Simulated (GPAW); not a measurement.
## SrCl2: convergence and level of theory in optics

How far do the settings move the optical read-outs of SrCl2?

Method: DFT, LDA, plane-wave PAW (GPAW data sets), scalar-relativistic, RPA, optical limit, in GPAW 26.7.0.

### 1. Set-up

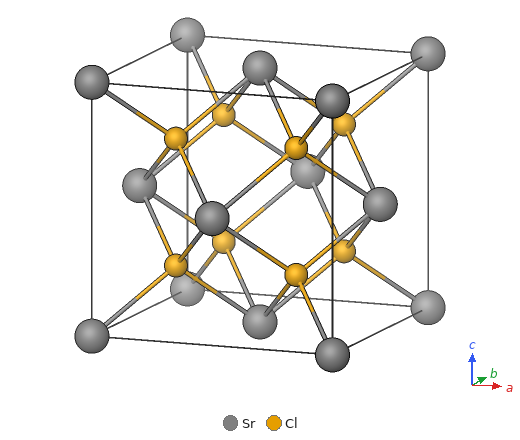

Start, viewed slightly off an axis; strontium grey, chlorine orange. This picture shows the conventional cell, with its axes. Some periodic images of atoms are drawn too.

### 2. Ground state

The self-consistent density comes first; it also tells whether there is a gap, which decides the occupations and the need for a Drude term.

This step: DFT, LDA, plane-wave PAW (GPAW data sets), scalar-relativistic, ground state (GPAW 26.7.0).

File gs.py:

```python
from ase import Atoms
from ase.dft.bandgap import bandgap
from gpaw import GPAW, PW, FermiDirac

atoms = Atoms(['Sr', 'Cl', 'Cl'],
              cell=[[0.000000000000, 3.488350000000, 3.488350000000],
                    [3.488350000000, 0.000000000000, 3.488350000000],
                    [3.488350000000, 3.488350000000, 0.000000000000]],
              scaled_positions=[[0.000000000000, 0.000000000000, 0.000000000000],
                                [0.750000000000, 0.750000000000, 0.750000000000],
                                [0.250000000000, 0.250000000000, 0.250000000000]],
              pbc=[True, True, True])
atoms.calc = GPAW(mode=PW(500), xc='LDA', kpts={'size': (6, 6, 6), 'gamma': True},
                  occupations=FermiDirac(0.05), maxiter=150, txt='gs.txt')
print('energy (eV)', atoms.get_potential_energy())
print('Fermi level (eV)', atoms.calc.get_fermi_level())
print('valence electrons', atoms.calc.get_number_of_electrons())
print('gap (eV)', bandgap(atoms.calc, output=None)[0])
print('direct gap (eV)', bandgap(atoms.calc, direct=True, output=None)[0])
atoms.calc.write('gs.gpw')
```

Run with:

```console
$ OMP_NUM_THREADS=1 python gs.py
```

Numbers of over 12 decimals in the logs are rounded to 6 here.

Log:

```text
__  _  _
 | _ |_)|_||  |
 |__||  | ||/\| - 26.7.0

Versions:
  Python: 3.12.14
  ASE:    3.29.0
  Numpy:  2.5.5
  Scipy:  1.18.1
  Libxc:  7.0.0

Input parameters:
  mode=PW(ecut=500.0),
  kpts=MonkhorstPack(size=(6, 6, 6), gamma=True),
  maxiter=150,
  occupations=Occupations(name='fermi-dirac', width=0.05, fixmagmom=False),
  xc=XC(name='LDA')

Diagonalizing LCAO Hamiltonian
Converting LCAO to pw mode

[...]
|         11 |         1.092 |     2.000 |
|         12 |         6.320 |     0.000 |

Gap: 4.883 eV
Transition (v -> c):
  (s=0, k=12, n=11, [0.50, 0.50, 0.00]) -> (s=0, k=0, n=12, [0.00, 0.00, 0.00])
Direct/indirect transitions are different
Direct gap: 5.167 eV
Transition at: (s=0, k=12, n=11, [0.50, 0.50, 0.00])

--- standard output ---
energy (eV) -14.053818
Fermi level (eV) 3.542436
valence electrons 24.0
gap (eV) 4.882766
direct gap (eV) 5.167210
[key lines of the parts left out:]
Converged in 8 steps
Free energy:     -14.053818
dipole moment: (-27.322163, -27.322163, -27.322163)  # |e|*Ang
```

Elapsed: 8.1 s, on 1 thread of Arm Neoverse V2, shared host; peak memory 0.14 GiB.

Numbers from this step:

* energy: -14.05 eV
* Fermi energy: 3.542 eV
* gap on the k-mesh: 4.883 eV
* direct gap on the mesh: 5.167 eV
* electrons: 24

There is a gap, 4.88 eV on this mesh (points off the mesh can give less), so no carriers' term is needed.

### 3. Bands for the response

At the fixed density, many empty bands are solved on the mesh of the response, since the spectrum sums over them.

This step: DFT, LDA, plane-wave PAW (GPAW data sets), scalar-relativistic, bands at fixed density (GPAW 26.7.0).

File nscf.py:

```python
from ase.dft.bandgap import bandgap
from gpaw import GPAW, FermiDirac

calc = GPAW('gs.gpw').fixed_density(kpts={'size': (16, 16, 16), 'gamma': True}, nbands=59, convergence={'bands': 53},
                                    occupations=FermiDirac(0.001), txt='nscf.txt')
print('gap (eV)', bandgap(calc, output=None)[0])
print('direct gap (eV)', bandgap(calc, direct=True, output=None)[0])
print('top band over the Fermi level (eV)', min(calc.get_eigenvalues(kpt=k)[52] for k in range(len(calc.get_ibz_k_points()))) - calc.get_fermi_level())
calc.write('full.gpw', mode='all')
```

Run with:

```console
$ OMP_NUM_THREADS=1 python nscf.py
```

Log:

```text
Diagonalizing LCAO Hamiltonian
Converting LCAO to pw mode
convergence criteria:
- Maximum integral of absolute [eigenst]ate change: 4e-08 eV^2 / valence electron
maximum number of iterations: 150

SCF iterations
|iter     |      energy | eigst |  dens |
|iter:   1||             | +3.76 |       |
|iter:   2||             | +2.47 |       |
|iter:   3||             | +1.42 |       |
[...]
|iter:  11||             | -6.45 |       |
|iter:  12||             | -7.09 |       |
|iter:  13||             | -7.64c|       |
SCF steps: 13
  __  _  _
 | _ |_)|_||  |
 |__||  | ||/\| - 26.7.0

Versions:
  Python: 3.12.14
  ASE:    3.29.0
  Numpy:  2.5.5
  Scipy:  1.18.1
  Libxc:  7.0.0

Input parameters:
  mode=PW(ecut=500.0),
  convergence={'bands': 53},
  gpts=array([27, 27, 27]),
  kpts=MonkhorstPack(size=(16, 16, 16), gamma=True),
  maxiter=150,
  nbands=59,
  occupations=Occupations(name='fermi-dirac', width=0.001, fixmagmom=False),
  parallel={},
  xc=XC(name='LDA')

--- standard output ---
gap (eV) 4.882766
direct gap (eV) 5.167210
top band over the Fermi level (eV) 28.529436
```

Elapsed: 6.9 min, on 1 thread; peak memory 0.52 GiB.

### 4. Dielectric function, RPA

Local fields let the induced charge screen the field inside the cell, which as a rule lowers ε, most along directions where the density is uneven.

This step: DFT, LDA, plane-wave PAW (GPAW data sets), scalar-relativistic, RPA, optical limit (GPAW 26.7.0).

File df.py:

```python
from gpaw.response.df import DielectricFunction

df = DielectricFunction('full.gpw', frequencies={'type': 'nonlinear', 'domega0': 0.03, 'omega2': 8},
                        ecut=30,
                        eta=0.2,
                        nbands=53,
                        txt='df.txt')
for direction in ['x']:
    df.get_dielectric_function(xc='RPA', direction=direction, filename=f'df_{direction}.csv')
```

Run with:

```console
$ OMP_NUM_THREADS=1 python df.py
```

Log:

```text
Using integrator: PointIntegrator
NonLinearFrequencyDescriptor(from 0.000 to 65.392 eV, 498 points)
Nonperiodic BCs:  [False False False]
Using integrator: PointIntegrator
NonLinearFrequencyDescriptor(from 0.000 to 65.392 eV, 498 points)
Nonperiodic BCs:  [False False False]

Calculating chi0 body with:
    Ground state adapter containing:
    Number of spins: 1
    Number of kpoints: 4096
    Number of irreducible kpoints: 145
    Number of completely occupied states: 12
    Number of partially occupied states: 12

    Linear response parametrization:
    q_c: [0.0, 0.0, 0.0]
[...]
Calculating chi0 optical extensions with:
    Ground state adapter containing:
    Number of spins: 1
    Number of kpoints: 4096
    Number of irreducible kpoints: 145
    Number of completely occupied states: 12
    Number of partially occupied states: 12

    Linear response parametrization:
    Number of frequency points: 498
    Planewave cutoff: 30.0
    Number of bands: 53
    Number of planewaves: 27
    Broadening (eta): 0.2
Integrating chi0 head and wings.

Symmetries of q_c:
    Direct symmetries (Uq -> q): 48
    Indirect symmetries (TUq -> q): 0
In total 48 allowed symmetries.

145 groups of equivalent kpoints. 96.4599609375% reduction.

Integral kind: spectral function wings
```

Elapsed: 60 s, on 1 thread; peak memory 0.26 GiB.

Read-outs, printed or worked out from the files:

| Quantity | Value |
| --- | --- |
| electronic dielectric constant ε∞, mean over x, y and z (by symmetry where fewer were run) | 2.876 |
| main peak of Im epsilon, first axis | 7.468 eV |

Values under the direct gap are tails of Lorentzian lines. Table of Im ε, E ∥ x by photon energy; read off at these points:

| photon energy (eV) | Im ε, E ∥ x |
| --- | --- |
| 0.0 | 0 |
| 1.0 | 0.00949 |
| 2.0 | 0.0211 |
| 3.0 | 0.0387 |
| 4.0 | 0.0735 |
| 5.0 | 0.204 |
| 6.0 | 1.17 |
| 7.0 | 3.44 |
| 7.5 | 4.88 |
| 8.0 | 4.10 |
| 9.0 | 2.72 |
| 10.0 | 2.33 |
| 11.0 | 1.56 |
| 12.0 | 1.42 |
| 13.0 | 1.40 |
| 14.0 | 1.10 |
| 15.0 | 1.19 |
| 16.0 | 1.27 |
| 17.0 | 0.861 |
| 18.0 | 0.952 |
| 19.0 | 0.760 |

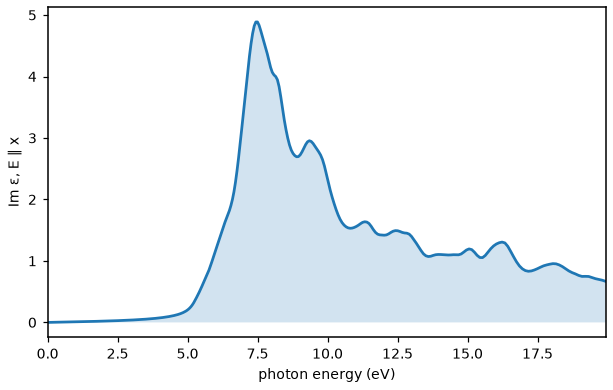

Im ε, E ∥ x, plotted against photon energy.

The Im ε, E ∥ x has its highest peak at 7.50 eV. 

### 5. Bootstrap kernel with scissors of 1 eV

The bootstrap kernel takes its long-range strength from the dielectric function itself, with no typed parameter.

This step: DFT, LDA, plane-wave PAW (GPAW data sets), scalar-relativistic, linear-response TDDFT with the bootstrap kernel, optical limit (GPAW 26.7.0).

Edit df.py of step 4 so:

```diff
@@ -6,4 +6,5 @@
                         nbands=53,
+                        eshift=1,
                         txt='df.txt')
 for direction in ['x']:
-    df.get_dielectric_function(xc='RPA', direction=direction, filename=f'df_{direction}.csv')
+    df.get_dielectric_function(xc='Bootstrap', direction=direction, filename=f'df_{direction}.csv')
```

Run with:

```console
$ OMP_NUM_THREADS=1 python df.py
```

Log:

```text
Using integrator: PointIntegrator
NonLinearFrequencyDescriptor(from 0.000 to 65.392 eV, 498 points)
Nonperiodic BCs:  [False False False]
Using integrator: PointIntegrator
NonLinearFrequencyDescriptor(from 0.000 to 65.392 eV, 498 points)
Nonperiodic BCs:  [False False False]

Calculating chi0 body with:
    Ground state adapter containing:
    Number of spins: 1
    Number of kpoints: 4096
    Number of irreducible kpoints: 145
    Number of completely occupied states: 12
    Number of partially occupied states: 12

    Linear response parametrization:
    q_c: [0.0, 0.0, 0.0]
[...]
Calculating chi0 optical extensions with:
    Ground state adapter containing:
    Number of spins: 1
    Number of kpoints: 4096
    Number of irreducible kpoints: 145
    Number of completely occupied states: 12
    Number of partially occupied states: 12

    Linear response parametrization:
    Number of frequency points: 498
    Planewave cutoff: 30.0
    Number of bands: 53
    Number of planewaves: 27
    Broadening (eta): 0.2
Integrating chi0 head and wings.

Symmetries of q_c:
    Direct symmetries (Uq -> q): 48
    Indirect symmetries (TUq -> q): 0
In total 48 allowed symmetries.

145 groups of equivalent kpoints. 96.4599609375% reduction.

Integral kind: spectral function wings
```

It took 61 s on 1 thread; peak memory 0.26 GiB.

Read-outs, printed or worked out from the files:

```
electronic dielectric constant ε∞, mean over x, y and z (by symmetry where fewer were run) : 3.320
main peak of Im epsilon, first axis                                                        : 7.837 eV
```

The Im ε has structure finer than the step of the table below, so its rows give means over 2 eV, whole bins alone (the curve runs from 0 to 19.9 eV). Peaks (eV: height): base run 7.5: 4.89; bootstrap kernel with scissors of 1 eV 7.8: 9.20.

The runs together. Im ε against photon energy; means over each step:

| photon energy (eV) | base run | bootstrap kernel with scissors of 1 eV |
| --- | --- | --- |
| 2 | 0.0221 | 0.0277 |
| 4 | 0.0863 | 0.0936 |
| 6 | 1.30 | 1.32 |
| 8 | 3.87 | 6.40 |
| 10 | 2.26 | 2.56 |
| 12 | 1.50 | 1.44 |
| 14 | 1.14 | 1.22 |
| 16 | 1.14 | 1.11 |
| 18 | 0.877 | 0.909 |

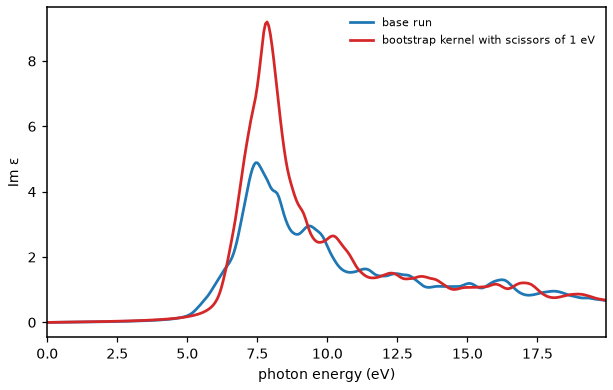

Im ε, plotted against photon energy.

ε∞ goes from 2.88 to 3.32 and the main peak goes from 7.47 to 7.84 eV, at about the same cost with the bands' step included (this step alone took 61 s, against 60 s). Kernel and scissors change together here, so their effects are mixed.

### 6. ALDA kernel

ALDA on top of RPA lets exchange and correlation respond too.

This step: DFT, LDA, plane-wave PAW (GPAW data sets), scalar-relativistic, linear-response TDDFT with the ALDA kernel, optical limit (GPAW 26.7.0).

File df.py:

```python
from gpaw.response.df import DielectricFunction

df = DielectricFunction('full.gpw', frequencies={'type': 'nonlinear', 'domega0': 0.03, 'omega2': 8},
                        ecut=30,
                        eta=0.2,
                        nbands=53,
                        txt='df.txt')
for direction in ['x']:
    df.get_dielectric_function(xc='ALDA', direction=direction, filename=f'df_{direction}.csv')
```

Run with:

```console
$ OMP_NUM_THREADS=1 python df.py
```

Log:

```text
Using integrator: PointIntegrator
NonLinearFrequencyDescriptor(from 0.000 to 65.392 eV, 498 points)
Nonperiodic BCs:  [False False False]
Using integrator: PointIntegrator
NonLinearFrequencyDescriptor(from 0.000 to 65.392 eV, 498 points)
Nonperiodic BCs:  [False False False]

Calculating chi0 body with:
    Ground state adapter containing:
    Number of spins: 1
    Number of kpoints: 4096
    Number of irreducible kpoints: 145
    Number of completely occupied states: 12
    Number of partially occupied states: 12

    Linear response parametrization:
    q_c: [0.0, 0.0, 0.0]
[...]
Calculating chi0 optical extensions with:
    Ground state adapter containing:
    Number of spins: 1
    Number of kpoints: 4096
    Number of irreducible kpoints: 145
    Number of completely occupied states: 12
    Number of partially occupied states: 12

    Linear response parametrization:
    Number of frequency points: 498
    Planewave cutoff: 30.0
    Number of bands: 53
    Number of planewaves: 27
    Broadening (eta): 0.2
Integrating chi0 head and wings.

Symmetries of q_c:
    Direct symmetries (Uq -> q): 48
    Indirect symmetries (TUq -> q): 0
In total 48 allowed symmetries.

145 groups of equivalent kpoints. 96.4599609375% reduction.

Integral kind: spectral function wings
```

Run time: 63 s. Hardware: 1 thread; peak memory 0.49 GiB.

This step gave:

* electronic dielectric constant ε∞, mean over x, y and z (by symmetry where fewer were run): 3.020
* main peak of Im epsilon, first axis: 7.440 eV

The runs together. Im ε against photon energy; read off at these points:

| photon energy (eV) | base run | ALDA kernel |
| --- | --- | --- |
| 0.0 | 0 | 0 |
| 1.0 | 0.00949 | 0.0101 |
| 2.0 | 0.0211 | 0.0224 |
| 3.0 | 0.0387 | 0.0410 |
| 4.0 | 0.0735 | 0.0773 |
| 5.0 | 0.204 | 0.211 |
| 6.0 | 1.17 | 1.20 |
| 7.0 | 3.44 | 3.69 |
| 7.4 | 4.85 | 5.17 |
| 7.5 | 4.88 | 5.15 |
| 8.0 | 4.10 | 4.21 |
| 9.0 | 2.72 | 2.83 |
| 10.0 | 2.33 | 2.40 |
| 11.0 | 1.56 | 1.81 |
| 12.0 | 1.42 | 1.81 |
| 13.0 | 1.40 | 1.70 |
| 14.0 | 1.10 | 1.37 |
| 15.0 | 1.19 | 1.47 |
| 16.0 | 1.27 | 1.47 |
| 17.0 | 0.861 | 0.928 |
| 18.0 | 0.952 | 1.08 |
| 19.0 | 0.760 | 0.938 |

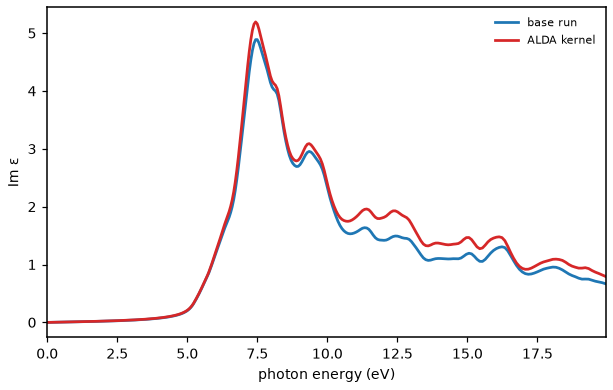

Im ε against photon energy.

ε∞ goes from 2.88 to 3.02 and the main peak goes from 7.47 to 7.44 eV, at about the same cost with the bands' step included (this step alone took 63 s, against 60 s).

The Im ε (base run) has its highest peak at 7.50 eV. 

### 7. Long-range kernel, α = 0.2 with scissors of 0.5 eV

A model kernel that shifts strength to the edge, as excitons do.

This step: DFT, LDA, plane-wave PAW (GPAW data sets), scalar-relativistic, linear-response TDDFT with the long-range kernel, α = 0.2, optical limit (GPAW 26.7.0).

Edit df.py of step 6 so:

```diff
@@ -6,4 +6,5 @@
                         nbands=53,
+                        eshift=0.5,
                         txt='df.txt')
 for direction in ['x']:
-    df.get_dielectric_function(xc='ALDA', direction=direction, filename=f'df_{direction}.csv')
+    df.get_dielectric_function(xc='LR0.2', direction=direction, filename=f'df_{direction}.csv')
```

Run with:

```console
$ OMP_NUM_THREADS=1 python df.py
```

Log:

```text
Using integrator: PointIntegrator
NonLinearFrequencyDescriptor(from 0.000 to 65.392 eV, 498 points)
Nonperiodic BCs:  [False False False]
Using integrator: PointIntegrator
NonLinearFrequencyDescriptor(from 0.000 to 65.392 eV, 498 points)
Nonperiodic BCs:  [False False False]

Calculating chi0 body with:
    Ground state adapter containing:
    Number of spins: 1
    Number of kpoints: 4096
    Number of irreducible kpoints: 145
    Number of completely occupied states: 12
    Number of partially occupied states: 12

    Linear response parametrization:
    q_c: [0.0, 0.0, 0.0]
[...]
Calculating chi0 optical extensions with:
    Ground state adapter containing:
    Number of spins: 1
    Number of kpoints: 4096
    Number of irreducible kpoints: 145
    Number of completely occupied states: 12
    Number of partially occupied states: 12

    Linear response parametrization:
    Number of frequency points: 498
    Planewave cutoff: 30.0
    Number of bands: 53
    Number of planewaves: 27
    Broadening (eta): 0.2
Integrating chi0 head and wings.

Symmetries of q_c:
    Direct symmetries (Uq -> q): 48
    Indirect symmetries (TUq -> q): 0
In total 48 allowed symmetries.

145 groups of equivalent kpoints. 96.4599609375% reduction.

Integral kind: spectral function wings
```

The job ended after 61 s (1 thread; peak memory 0.26 GiB).

This step gave:

| Item | Value |
| --- | --- |
| electronic dielectric constant ε∞, mean over x, y and z (by symmetry where fewer were run) | 2.845 |
| main peak of Im epsilon, first axis | 7.921 eV |

The runs together. Table of Im ε by photon energy; read off at these points:

| photon energy (eV) | base run | long-range kernel, α = 0.2 with scissors of 0.5 eV |
| --- | --- | --- |
| 0.0 | 0 | 0 |
| 1.0 | 0.00949 | 0.00838 |
| 2.0 | 0.0211 | 0.0184 |
| 3.0 | 0.0387 | 0.0327 |
| 4.0 | 0.0735 | 0.0581 |
| 5.0 | 0.204 | 0.122 |
| 6.0 | 1.17 | 0.646 |
| 7.0 | 3.44 | 2.09 |
| 7.5 | 4.88 | 3.94 |
| 8.0 | 4.10 | 5.21 |
| 9.0 | 2.72 | 3.16 |
| 10.0 | 2.33 | 2.89 |
| 11.0 | 1.56 | 1.62 |
| 12.0 | 1.42 | 1.59 |
| 13.0 | 1.40 | 1.49 |
| 14.0 | 1.10 | 1.09 |
| 15.0 | 1.19 | 1.11 |
| 16.0 | 1.27 | 1.06 |
| 17.0 | 0.861 | 1.18 |
| 18.0 | 0.952 | 0.877 |
| 19.0 | 0.760 | 0.869 |

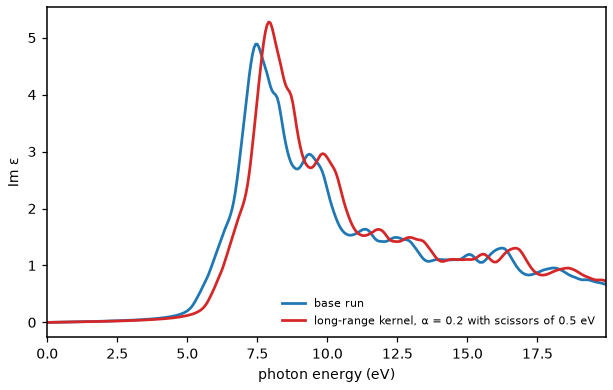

Im ε against photon energy.

ε∞ goes from 2.88 to 2.84 and the main peak goes from 7.47 to 7.92 eV, at about the same cost with the bands' step included (this step alone took 61 s, against 60 s). Kernel and scissors change together here, so their effects are mixed.

### 8. Runs side by side

Times include the step that made the bands; memory is that of the last step alone.

Times are for 1 thread of Arm Neoverse V2, shared host. Results by setting:

| no. | run | electronic dielectric constant ε∞, mean over x, y and z (by symmetry where fewer were run) | main peak of Im epsilon, first axis (eV) | time | memory (GiB) |
| --- | --- | --- | --- | --- | --- |
| 1 | dielectric function, RPA | 2.876 | 7.468 | 7.9 min | 0.26 |
| 2 | bootstrap kernel with scissors of 1 eV | 3.320 | 7.837 | 7.9 min | 0.26 |
| 3 | ALDA kernel | 3.020 | 7.440 | 7.9 min | 0.49 |
| 4 | long-range kernel, α = 0.2 with scissors of 0.5 eV | 2.845 | 7.921 | 7.9 min | 0.26 |

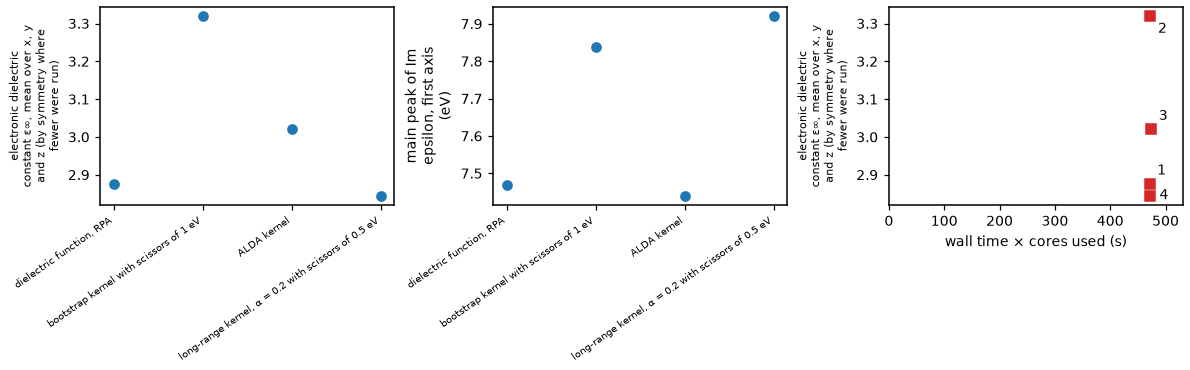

The series as plots; the last panel sets the first result against cost, with the runs numbered as in the table.

### 9. What came out

```yaml
electronic_dielectric_constant_eps_infinity_mean_over_x_y_and_z_by_symmetry_where_fewer_were_run_rpa: 2.88
main_peak_of_im_epsilon_first_axis: 7.47 eV
```

In words: ε∞ moves most in “bootstrap kernel with scissors of 1 eV” (+15 %), “ALDA kernel” (+5 %) and “long-range kernel, α = 0.2 with scissors of 0.5 eV” (-1 %). On the mesh the gap is 4.88 eV and the least direct gap 5.17 eV, so on this mesh the band edges lie at different points. Across the runs of step 8 the electronic dielectric constant ε∞, mean over x, y and z (by symmetry where fewer were run) runs from 2.84 (long-range kernel, α = 0.2 with scissors of 0.5 eV) to 3.32 (bootstrap kernel with scissors of 1 eV). In the base spectrum excitons and phonon-assisted transitions are missing; LDA gaps are as a rule too small, which pulls the onset down and ε∞ up. Long-range and bootstrap kernels model the attraction of electron and hole only roughly. The sum runs over mesh points, so small or evenly spaced maxima can still be ripples of the mesh.

[Machine, clock and banner lines and Python warnings are left out of the logs.]

[Logs are printed without paths, hosts, clocks, repeated set-up lines and the standing remarks that a program may print on its own settings, such as how far it seeks lower states.]

[Hosts, paths, dates, database ids (printed as entryN), source tags and the programs' standing remarks are cut or masked in the printed files.]
